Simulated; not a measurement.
# Cs₂Se: vibrational heat capacity

Cs₂Se, cubic, space group Fm3̄m (No. 225), a = 8.125 Å. The phonons behind the curve were computed with LDA from force constants that density-functional perturbation theory gave on 2 × 2 × 2 wavevectors (a plane-wave cutoff of 420 eV and 10 × 10 × 10 k-points), at the computed lattice constants.

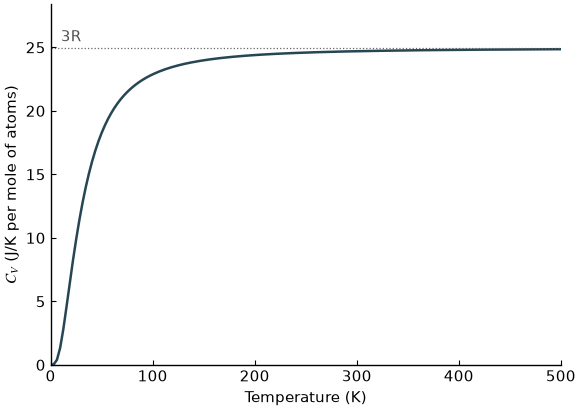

At 300 K the heat capacity is 24.7 J/K per mole of atoms, 99 % of the classical 3R = 24.9. Half of 3R is reached at 31 K and 90 % at 90 K. The highest phonon frequency is 130 cm⁻¹, which corresponds to 186 K: far below that temperature the stiffest modes are hardly excited. All of this is harmonic, at constant volume.

The run says nothing on whether this crystal structure is the stable one.

Measured cost: 7.1 min on 4 threads of Arm Neoverse V2, shared host (DFPT phonons, LDA, Cs2Se, 3 atoms, k-mesh 10×10×10, cutoff 420 eV, q-mesh 2×2×2).
